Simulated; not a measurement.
# Monolayer T-CdI2: surface electronic structure, part 2 of 4

Aim: the bands that angle-resolved photoemission would see on monolayer T-CdI2, and the vacuum level.

DFT, PBEsol, plane-wave PAW, default files, scalar-relativistic (the session's first sound run).

So far, gap on the k-mesh (eV): step 2 (the crystal that the slab is cut from) 2.24.

### Step 3. Relaxation

System of this step: CdI2. The cell holds 3 atoms: 2 I and 1 Cd. Its edges and angles: a = 4.289 Å, b = 4.289 Å, c = 18.437 Å, α = 90.0°, β = 90.0°, γ = 120.0°. It derives from CdI2. How the cell was made: sheets cut from a layered crystal; 1 sheet. Regions: L1, 1 atom (1 I); L2, 1 atom (1 Cd); L3, 1 atom (1 I). Vacuum lies along c.

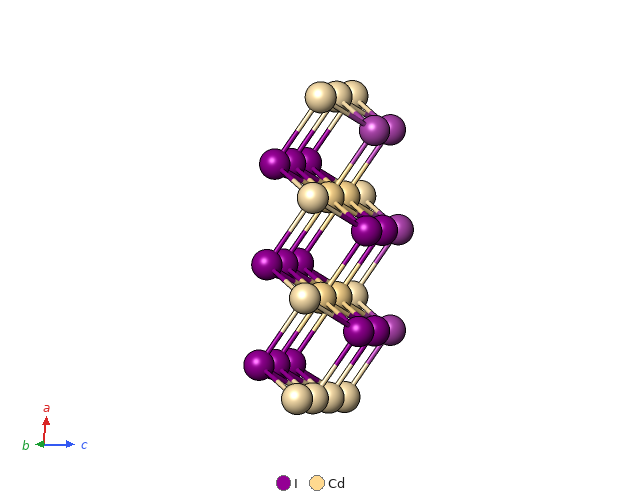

The cell of this step (iodine purple, cadmium orange). 2×2×1 cells are drawn. Some periodic images of atoms are drawn too.

The cut or typed positions aren't at rest, and spectra shift with geometry, so the relaxation comes first. A dispersion term is on.

File input.yaml:

```yaml
crystal:
  lattice:
    - [4.288703176, 0.0, 0.0]
    - [-2.144351588, 3.714125899, 0.0]
    - [0.0, 0.0, 18.4365180971]
  atoms:
    - { symbol: I, position: [0.333333333, 0.666666667, 0.593198674] }
    - { symbol: Cd, position: [0.666666667, 0.333333333, 0.50008853] }
    - { symbol: I, position: [0.0, 0.0, 0.406801326] }
kpoints:
  mp_grid: { grid: [6, 6, 1] }
scf:
  occupations: { method: fermi_dirac, width: 0.02 }
  n_extra_bands: 8
hamiltonian:
  xc: pbesol
  pseudopotentials: { kind: paw }
  dispersion: d3bj
output:
  forces: true
  write_potential: true
  volumetric_format: []
relax:
  f_tol: 0.03
  max_steps: 45
```

Launch:

```bash
dft run input.yaml --threads 2 --pin off --max-ram 4096MiB --backend cpu --events-out ev --progress --plain --runs-dir out
```

Numbers of over 12 decimals in the logs are rounded to 6 here.

Output:

```text
[...]
Crystal: 3 atoms, lattice volume = 293.671 Å³
Basis set: ecut = 420 eV, 5707 PW (Γ), exchange–correlation on 60×60×250 points (8 copies of the dense FFT grid, shifted against one another)
Bands: 35, of which v1, the nominal top of the filled ones, is band 27 counted from 1 (26 counted from 0)
Symmetry: 6 space group operations
[...]
k-points: 7 of 36 (time reversal used)
[...]
SCF iter   1: F=—  HF=-23050.890046 eV  |F-HF|=—  |Δ(HF+E_count)|=         —  Δρ=1.92e-3  dr2=1.02e-2  ethr=1.77e-3  ⟨swp⟩=10.9  Hψ=1347  notcnv=0
[...]
SCF iter   6: F=-23050.887999 eV  HF=-23050.887998 eV  |F-HF|=2.53e-7  |Δ(HF+E_count)|=   3.68e-6  Δρ=6.60e-6  dr2=1.38e-7  ethr=6.15e-9  ⟨swp⟩=8.6  Hψ=1601  notcnv=0
SCF 1 converged in 6 iterations: F = -23050.887999 eV  dr2 = 1.38e-7
[...]
relax step   1: F+E_penalty+E_count = -23050.88799867 eV  Δ(F+E_penalty+E_count) = +0.000e0 eV  max|allowed force component| = 2.702e-1 eV/Å  Δτ_max = 0.0000 Å  (6 SCF iters, dr2 threshold 2.25e-5 eV, accepted)
[...]
iter 1 solved again at ethr=6.99e-6 eV; its pass at ethr=3.10e-3 eV (dr2=3.78e-3 eV) is discarded
SCF iter   1: F=—  HF=-23050.898302 eV  |F-HF|=—  |Δ(HF+E_count)|=         —  Δρ=1.57e-3  dr2=5.88e-3  ethr=6.99e-6  ⟨swp⟩=2.1  Hψ=1018  notcnv=0  defer=18
eigensolver tolerance schedule calibrated: the retry pair's looser diagonalisation under-reported the residual by θ = 0.36 (0.14/decade); ethr = c·dr2/N_el runs at the constant in force after the calibration composes with the one it found (an armed cap, an earlier calibration), c = 5.5e-2
[...]
SCF iter   2: F=—  HF=-23050.896951 eV  |F-HF|=—  |Δ(HF+E_count)|=   1.35e-3  Δρ=7.64e-4  dr2=9.92e-4  ethr=5.95e-6  ⟨swp⟩=2.6  Hψ=312  notcnv=0  defer=18
[...]
SCF iter   5: F=-23050.896745 eV  HF=-23050.896746 eV  |F-HF|=1.87e-6  |Δ(HF+E_count)|=   2.47e-6  Δρ=1.87e-5  dr2=3.01e-6  ethr=4.62e-9  ⟨swp⟩=11.0  Hψ=1674  notcnv=0
SCF 2 converged in 5 iterations: F = -23050.896745 eV  dr2 = 3.01e-6
  Residual-converged pass: ⟨swp⟩=1.1  Hψ=274  notcnv=0  max |occ|·‖R‖ = 7.0e-9 eV (tolerance 1.0e-8 eV)  dr2=3.01e-6  dr2_onsite=7.54e-8  max |Δocc| = 0.0e0
relax step   2: F+E_penalty+E_count = -23050.89674460 eV  Δ(F+E_penalty+E_count) = -8.746e-3 eV  max|allowed force component| = 1.821e-1 eV/Å  Δτ_max = 0.0909 Å  (5 SCF iters, dr2 threshold 4.56e-6 eV, accepted)
SCF iter   1: F=—  HF=-23050.903394 eV  |F-HF|=—  |Δ(HF+E_count)|=         —  Δρ=6.57e-4  dr2=9.32e-4  ethr=1.89e-5  ⟨swp⟩=5.9  Hψ=710  notcnv=0  defer=18
[...]
SCF iter   4: F=-23050.902953 eV  HF=-23050.902953 eV  |F-HF|=4.86e-8  |Δ(HF+E_count)|=   4.77e-6  Δρ=2.04e-5  dr2=1.42e-6  ethr=3.84e-9  ⟨swp⟩=9.1  Hψ=1713  notcnv=0
SCF 3 converged in 4 iterations: F = -23050.902953 eV  dr2 = 1.42e-6
relax step   3: F+E_penalty+E_count = -23050.90295333 eV  Δ(F+E_penalty+E_count) = -6.209e-3 eV  max|allowed force component| = 1.468e-2 eV/Å  Δτ_max = 0.0377 Å  (4 SCF iters, dr2 threshold 2.07e-6 eV, accepted)
[...]
SCF iter   4: F=-23050.902954 eV  HF=-23050.902954 eV  |F-HF|=1.11e-8  |Δ(HF+E_count)|=   6.99e-8  Δρ=1.44e-6  dr2=1.46e-8  ethr=1.85e-10  ⟨swp⟩=9.3  Hψ=1348  notcnv=0
SCF 4 converged in 4 iterations: F = -23050.902954 eV  dr2 = 1.46e-8
relax step   4: F+E_penalty+E_count = -23050.90295375 eV  Δ(F+E_penalty+E_count) = -4.210e-7 eV  max|allowed force component| = 1.486e-2 eV/Å  Δτ_max = 0.0000 Å  (4 SCF iters, accepted)
NSCF: frozen V_eff on 7 k-points
the band table was solved once a step of the walk had ended and its energy, with any forces and stress, was formed, with the checks that follow a solve (1453 applications of the Hamiltonian). They found nothing against the state; the energy, forces and stress were not computed again (output.eigenvalues in the input reference)
SCF converged after 4 iterations
Free energy (F): -23050.902954 eV
[...]
Internal energy: -23050.902954 eV  (E = F + TS)
E sigma→0 (E₀):  -23050.902954 eV
Fermi energy:    -0.610761 eV
[...]
--- Forces (eV/Å), atoms counted from 1 ---
  atom   1  I      0.00000000    -0.00000000    -0.01321399
  atom   2  Cd    -0.00000000    -0.00000000    -0.00163979
  atom   3  I      0.00000000     0.00000000     0.01485577
  max |Σ_I F_I| component: 1.99e-6 eV/Å
--- Band table (eV; the first three rows and the last of 7) ---
  k-point 0: bands = [... 23 lower, -2.2002, -2.2002, -1.9038, -1.9038, 0.9898, 2.4930, 4.1740, 4.2488, ... 4 higher]
  k-point 1: bands = [... 23 lower, -2.5541, -2.5484, -2.4588, -1.8898, 1.4928, 3.1634, 3.9034, 4.3957, ... 4 higher]
  k-point 2: bands = [... 23 lower, -3.2492, -3.0644, -2.2845, -1.9842, 1.0379, 3.3183, 4.4100, 5.1322, ... 4 higher]
  k-point 6: bands = [... 23 lower, -4.2022, -3.8352, -2.3693, -2.3689, 1.3791, 4.4420, 4.4426, 5.8110, ... 4 higher]
--- Relaxed structure (4 steps of the walk, 4 accepted, 0 SCFs on fresh bases) ---
  F+E_penalty+E_count = -23050.90295375 eV   max|allowed force component| = 1.486e-2 eV/Å
  atoms:
    - { symbol: I, position: [0.333333, 0.666667, 0.590366] }
    - { symbol: Cd, position: [0.666667, 0.333333, 0.500040] }
    - { symbol: I, position: [2.0466848948370387e-18, 0, 0.409683] }
```

Wall time 23 s (2 threads of Intel Xeon Platinum 8375C at 2.90GHz (Ice Lake), shared host); peak memory 0.56 GiB; 36 s of CPU time.

The steps of the relaxation:

```
step  energy less that of the first step (eV)  largest force component (eV/Å)
   1                                   0.0000                          0.2702
   2                                  -0.0087                          0.1821
   3                                  -0.0150                          0.0147
   4                                  -0.0150                          0.0149
```

Forces are held to the 6 operations that the run works with; a distortion that breaks them can't arise in this run.

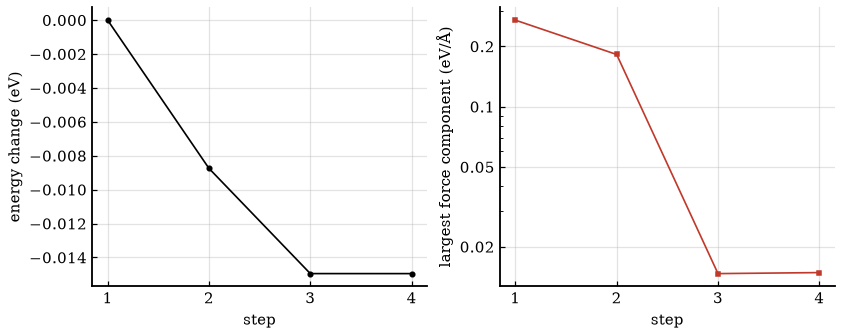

Energy and largest force along the relaxation.

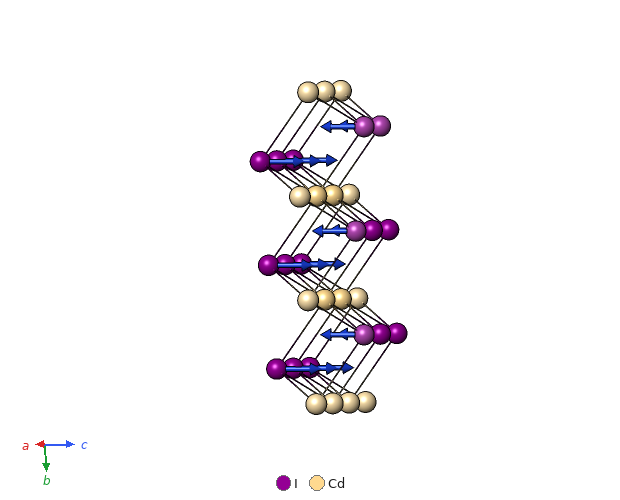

Displacements in the relaxation, exaggerated; the longest in the cell stands for 0.05 Å. 2×2×1 cells are drawn. Some periodic images of atoms are drawn too.

The atoms that moved most (Å):

```
atom     dx     dy      dz  length
  I3  0.000  0.000   0.053   0.053
  I1  0.000  0.000  -0.052   0.052
```

Final coordinates:

```xyz
3
Lattice="4.2887 0.0000 0.0000 -2.1444 3.7141 0.0000 0.0000 0.0000 18.4365" Properties=species:S:1:pos:R:3
I     0.0000    2.4761   10.8843
Cd    2.1444    1.2380    9.2190
I     0.0000    0.0000    7.5531
```

Numbers from this step:

| Item | Value |
| --- | --- |
| free energy | -23050.9030 eV |
| Fermi energy | -0.6108 eV |
| symmetry operations | 6 |
| gap on the k-mesh | 2.541 eV |
| ionisation potential, upper face | 6.416 eV |
| upper vacuum level less the lowest empty level (Kohn–Sham affinity) | 3.874 eV |
| ionisation potential, lower face | 6.416 eV |

The relaxation ends 5.0 meV an atom lower, with a largest force component of 0.015 eV/Å.

### Step 4. Layer-resolved bands, DOS and potential

The main run: bands along the zone's path, the projected DOS and the planar potential.

File input.yaml:

```yaml
crystal:
  lattice:
    - [4.2887031756, 0.0, 0.0]
    - [-2.1443515878, 3.7141258994, 0.0]
    - [0.0, 0.0, 18.4365180971]
  atoms:
    - { symbol: I, position: [0.3333333333, 0.6666666667, 0.5903658056] }
    - { symbol: Cd, position: [0.6666666667, 0.3333333333, 0.5000395242] }
    - { symbol: I, position: [0.0, 0.0, 0.4096832002] }
kpoints:
  mp_grid: { grid: [6, 6, 1] }
scf:
  occupations: { method: fermi_dirac, width: 0.02 }
  n_extra_bands: 8
hamiltonian:
  xc: pbesol
  pseudopotentials: { kind: paw }
output:
  forces: true
  write_potential: true
  volumetric_format: []
  efg: { contact_densities: true }
  dos:
    projected: true
    de: 0.05
    e_range: [-30, 12]
    method: { smearing: { sigma: 0.12, scheme: gaussian } }
  eigenstates:
    kpoints:
      - [0.33333333, 0.33333333, 0.0]
      - [0.31666667, 0.31666667, 0.0]
      - [0.3, 0.3, 0.0]
      - [0.28333333, 0.28333333, 0.0]
      - [0.26666667, 0.26666667, 0.0]
      - [0.25, 0.25, 0.0]
      # [... 40 more points ...]
      - [0.36666667, 0.26666667, 0.0]
      - [0.35, 0.3, 0.0]
    e_range: [-8.0, 6.0]
    unfold:
      supercell_matrix: [[1, 0, 0], [0, 1, 0], [0, 0, 1]]
      layers:
        axis: 3
        edges: [0.189841, 0.430123, 0.453445, 0.546555, 0.569877, 0.810159]
```

Output:

```text
Warning: at least one further symmetry operation maps every atom of the structure, as the run holds it, onto an atom to within 2.00e-5 (fractional), and is not used: no operation is sought that the atoms, as the run holds them, miss by more than 2.00e-5, twice crystal.symmetry.tolerance (1.0e-5). The run uses 6 unitary operations. The run imposes no operation that its atoms and lattice do not hold. Figures that only  [...]
[...]
Crystal: 3 atoms, lattice volume = 293.671 Å³
Basis set: ecut = 420 eV, 5707 PW (Γ), exchange–correlation on 60×60×250 points (8 copies of the dense FFT grid, shifted against one another)
Bands: 35, of which v1, the nominal top of the filled ones, is band 27 counted from 1 (26 counted from 0)
Symmetry: 6 space group operations
[...]
k-points: 7 of 36 (time reversal used)
[...]
SCF iter   1: F=—  HF=-23050.288557 eV  |F-HF|=—  |Δ(HF+E_count)|=         —  Δρ=1.97e-3  dr2=1.14e-2  ethr=1.77e-3  ⟨swp⟩=11.4  Hψ=1357  notcnv=0
[...]
SCF iter   9: F=-23050.285833 eV  HF=-23050.285833 eV  |F-HF|=6.84e-10  |Δ(HF+E_count)|=   1.94e-8  Δρ=3.13e-7  dr2=8.56e-10  ethr=3.96e-11  ⟨swp⟩=10.3  Hψ=1438  notcnv=0
SCF 1 converged in 9 iterations: F = -23050.285833 eV  dr2 = 8.56e-10
[...]
SCF converged after 9 iterations
an eigenvalue changed by more than its tolerance at an iteration that met the thresholds in force, so the SCF went on 1 time: the last check found none over its tolerance
Free energy (F): -23050.285833 eV
[...]
Internal energy: -23050.285833 eV  (E = F + TS)
E sigma→0 (E₀):  -23050.285833 eV
Fermi energy:    -0.610716 eV
[...]
--- Forces (eV/Å), atoms counted from 1 ---
  atom   1  I      0.00000000     0.00000000     0.03181187
  atom   2  Cd    -0.00000000    -0.00000000    -0.00157857
  atom   3  I      0.00000000    -0.00000000    -0.03023275
  max |Σ_I F_I| component: 5.56e-7 eV/Å
[...]
atom   1  I  V_zz =   -10.239334   η = 0.0000   by run symmetry: allowed
            electrostatic potential = -8879.123949 V   contact ρ = 1601686.920909 e/Å³
  atom   2  Cd V_zz =    +0.613847   η = 0.0000   by run symmetry: allowed
            electrostatic potential = -7694.836277 V   contact ρ = 1034362.186475 e/Å³
  atom   3  I  V_zz =   -10.217249   η = 0.0000   by run symmetry: allowed
            electrostatic potential = -8879.124986 V   contact ρ = 1601686.925938 e/Å³
--- Band table (eV; the first three rows and the last of 7) ---
  k-point 0: bands = [... 23 lower, -2.2001, -2.2001, -1.9038, -1.9038, 0.9899, 2.4931, 4.1750, 4.2490, ... 4 higher]
  k-point 1: bands = [... 23 lower, -2.5541, -2.5484, -2.4587, -1.8898, 1.4928, 3.1634, 3.9035, 4.3959, ... 4 higher]
  k-point 2: bands = [... 23 lower, -3.2492, -3.0643, -2.2845, -1.9841, 1.0379, 3.3183, 4.4100, 5.1326, ... 4 higher]
  k-point 6: bands = [... 23 lower, -4.2022, -3.8351, -2.3693, -2.3689, 1.3791, 4.4421, 4.4427, 5.8110, ... 4 higher]
```

The job ended after 36 s (2 threads; peak memory 0.71 GiB; 66 s of CPU time).

This step gave:

```yaml
free_energy: -23050.2858 eV
fermi_energy: -0.6107 eV
share_of_occupied_states_in_no_projected_shell: 0.0095 of the occupied states in the window
ionisation_potential_upper_face: 6.415 eV
ionisation_potential_lower_face: 6.415 eV
```

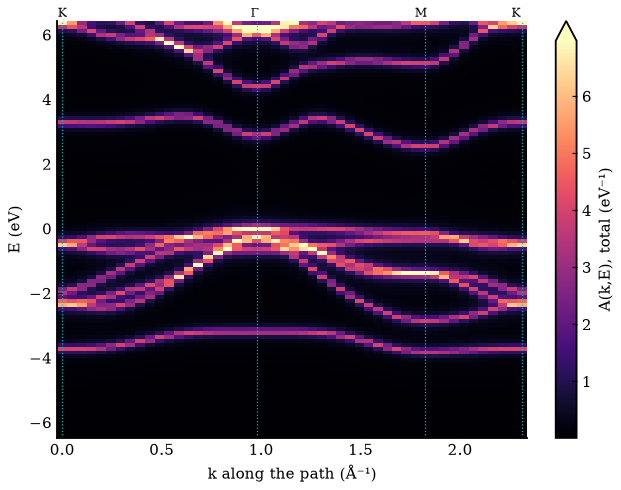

A(k,E), total over k along the path and E. Zero: valence-band maximum.

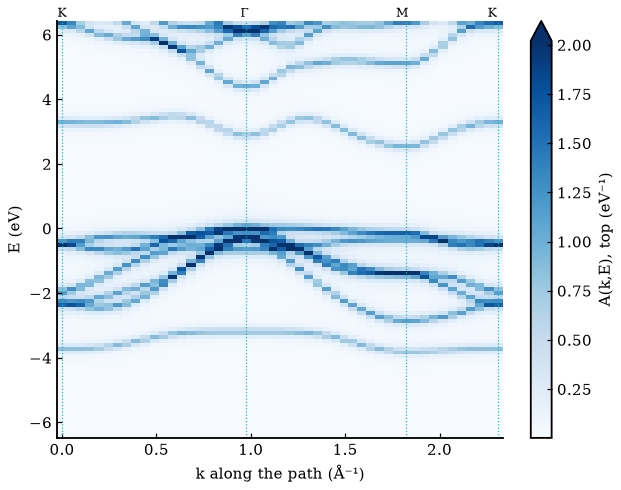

A(k,E), top over k along the path and E. Zero: valence-band maximum.

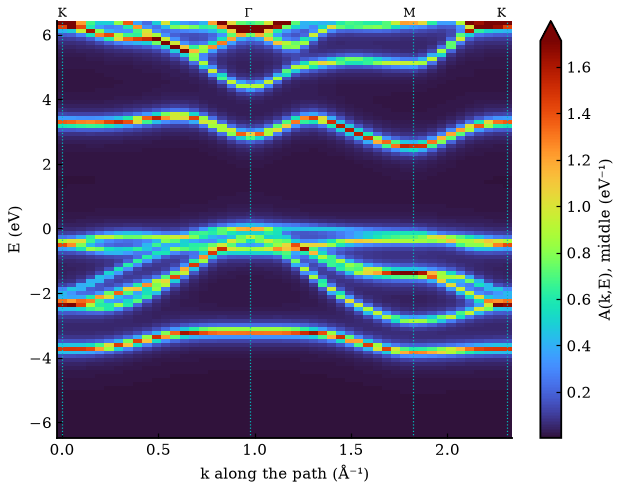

A(k,E), middle over k along the path and E. Zero: valence-band maximum.

Peaks of A(k,E) at the labelled points: for each region the eleven nearest the zero at most, each over 6 % of that point's highest, and the highest may be left out; weight and spread sum the levels within three half widths or 0.3 eV, so near peaks share levels. Peaks of the spectral function, the first 40 of 63 rows:

```
point  weight on  E (eV)  A (1/eV)  weight near the peak  rms spread of levels (eV)
    K      total   -3.72     3.994                     1                          0
    K      total   -2.32     8.078                     2                          0
    K      total   -1.94     4.352                     1                          0
    K      total   -0.48     7.987                     2                          0
    K      total    3.26     3.932                     1                          0
    K      total    6.34     7.904                     2                          0
    K        top   -3.72     0.843                  0.21                          0
    K        top   -2.32     2.236                  0.55                          0
    K        top   -1.94     1.505                 0.352                          0
    K        top   -0.48     2.524                 0.632                          0
    K        top    3.26      1.04                 0.265                          0
    K        top    6.34     1.942                 0.492                          0
    K     middle   -3.72     1.466                 0.368                          0
    K     middle   -2.32     2.313                 0.581                          0
    K     middle   -1.94     0.488                 0.095                          0
    K     middle   -0.48     1.768                 0.443                          0
    K     middle    3.26     1.453                  0.37                          0
    K     middle    6.34     3.265                 0.826                          0
    Γ      total   -3.18     3.994                     1                          0
    Γ      total   -0.68      4.45                     1                          0
    Γ      total    -0.3     8.599                     4                      0.148
    Γ      total   -0.02      8.53                     4                      0.148
    Γ      total    2.88     4.015                     1                          0
    Γ      total    4.38     4.024                     1                          0
    Γ      total    6.16     12.73                     4                      0.048
    Γ        top   -3.18     0.949                 0.237                          0
    Γ        top   -0.68     1.335                 0.295                          0
    Γ        top    -0.3     2.962                 1.376                      0.148
    Γ        top   -0.02     2.916                 1.376                      0.148
    Γ        top    2.88     0.875                 0.217                          0
    Γ        top    4.38     1.066                 0.265                          0
    Γ        top    6.14     2.917                 0.922                      0.046
    Γ     middle   -3.18     1.664                 0.418                          0
    Γ     middle   -0.68     1.021                 0.241                          0
    Γ     middle    -0.3     1.071                 0.526                      0.148
    Γ     middle   -0.02     1.211                 0.526                      0.148
    Γ     middle    2.88     1.395                 0.349                          0
    Γ     middle    4.38     0.944                 0.234                          0
    Γ     middle    6.18     4.081                 1.069                      0.026
    M      total    -3.8     3.959                     1                          0
```

The DOS has structure finer than the step of the table below, so its rows give means over 1 eV, whole bins alone (the curve runs from -13.7 to 7.35 eV). Peaks (eV: height): total -11.3: 12.3, -7.2: 31.0, -0.5: 8.36, 7.1: 9.41; I 5p -2.5: 2.97, -1.8: 4.28, -1.3: 5.75, -0.5: 8.07; Cd 4d -7.2: 30.4; I 5s -11.3: 11.8; Cd 5s -3.7: 1.35, 2.6: 0.401, 3.1: 1.76, 3.4: 1.46.

* holds the states left over by the projection beside any projected weight of its own. Table of DOS by E, zero at the valence-band maximum; means over each step; values in states/eV/cell:

```
E (eV)   total     I 5p    Cd 4d     I 5s    Cd 5s   Cd 5p*
   -13       0        0        0        0        0        0
   -12    1.08  0.00989  0.00871    0.969   0.0944  0.00126
   -11    2.92   0.0115   0.0877     2.78   0.0289  0.00517
   -10       0        0        0        0        0        0
    -9       0        0        0        0        0        0
    -8   0.459   0.0131    0.444  0.00144   1.4e-4   4.8e-4
    -7    9.54    0.156     9.28   0.0896  0.00485  0.00663
    -6       0        0        0        0        0        0
    -5       0        0        0        0        0        0
    -4    1.13    0.661   0.0139   0.0271    0.419  0.00700
    -3    1.60     1.23   0.0131   0.0647    0.267   0.0323
    -2    2.35     2.22   0.0217  0.00583  0.00873   0.0886
    -1    3.84     3.68   0.0454  0.00603  0.00967   0.0957
     0    3.08     2.99   0.0743   7.2e-4  0.00163   0.0162
     1       0        0        0        0        0        0
     2  0.0595   0.0210   1.1e-4   5.1e-4   0.0325  0.00533
     3    1.81    0.682  0.00160   0.0356    0.923    0.166
     4   0.179   0.0507   8.7e-5  0.00446   0.0659   0.0583
     5   0.842   0.0209   5.2e-5  0.00275   0.0227    0.795
     6    3.87   0.0920   5.1e-4  0.00298   0.0284     3.74
```

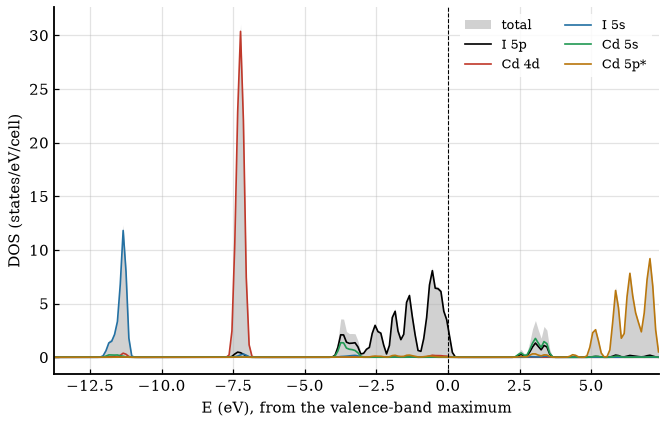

DOS against E.

This run's widths, added to any smearing of the DOS itself: Gaussian 0.1 eV, Lorentzian 0.2 eV plus 0.08 an eV of depth. The intensity by binding energy, zero at the valence-band maximum; values in % of the maximum within 13 eV:

```
binding energy (eV)  21.2 eV  40.8 eV  60 eV  1486.7 eV  5950 eV
                  0     49.8     3.51   2.51       12.4     44.1
                  2     38.5     2.65   1.87       9.72     34.9
                  4     9.70     2.18   2.01       4.58     13.9
                  6    0.666     9.98   9.97       10.2     11.2
                  8        -     25.4   25.4       25.6     26.8
                 10        -     2.38   2.45       3.89     11.1
                 12        -     1.30   1.55       6.62     32.1
```

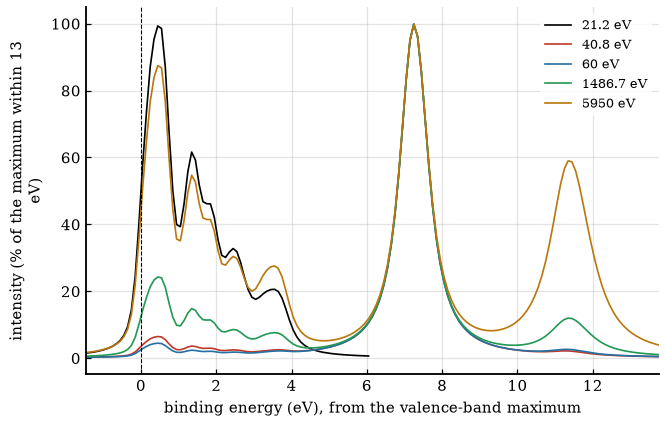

Intensity against binding energy.

[end of part 2 of 4]

[Logs are printed without paths, hosts, clocks, repeated set-up lines and the standing remarks that a program may print on its own settings, such as how far it seeks lower states.]

[Hosts, paths, dates, database ids (printed as entryN), source tags and the programs' standing remarks are cut or masked in the printed files.]

[Maps of the electrostatic potential energy from the program leave out the sawtooth potential of an applied field or a dipole correction, so their vacuum need not be flat; work functions include it.]
